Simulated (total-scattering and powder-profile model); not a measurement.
# SrCo₂Ge₂: one structure, two pair distribution functions

SrCo₂Ge₂ (space group I4/mmm, No. 139), a = 3.989 Å and c = 10.966 Å (computed by DFT). Both functions were computed from this structure, cut at Q = 27 Å⁻¹.

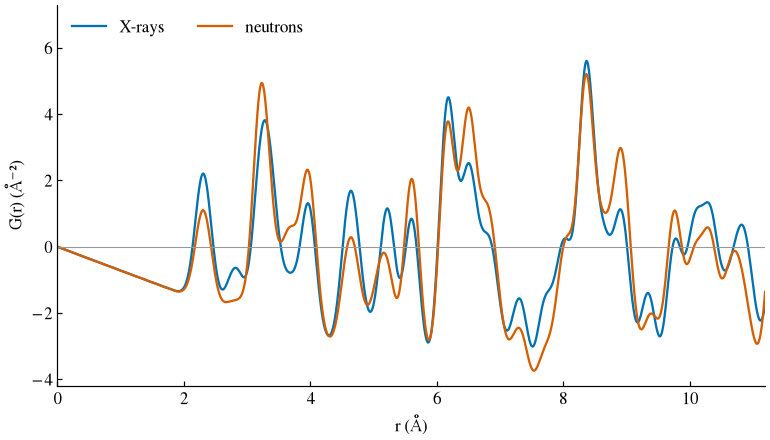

Every pair of atoms contributes at the same distance to both curves, but not with the same weight, since it counts by the product of what both atoms scatter. Ge–Ge pairs, nearest at 3.14 Å, have a weight of 1.05 with X-rays and 2.08 with neutrons (1 would be a pair of average scatterers). X-rays weigh atoms by their electrons (Sr 38, Ge 32 and Co 27), neutrons by nuclear scattering lengths (Sr 7.0 fm, Ge 8.2 fm and Co 2.5 fm). The run says nothing on whether this crystal structure is the stable one.
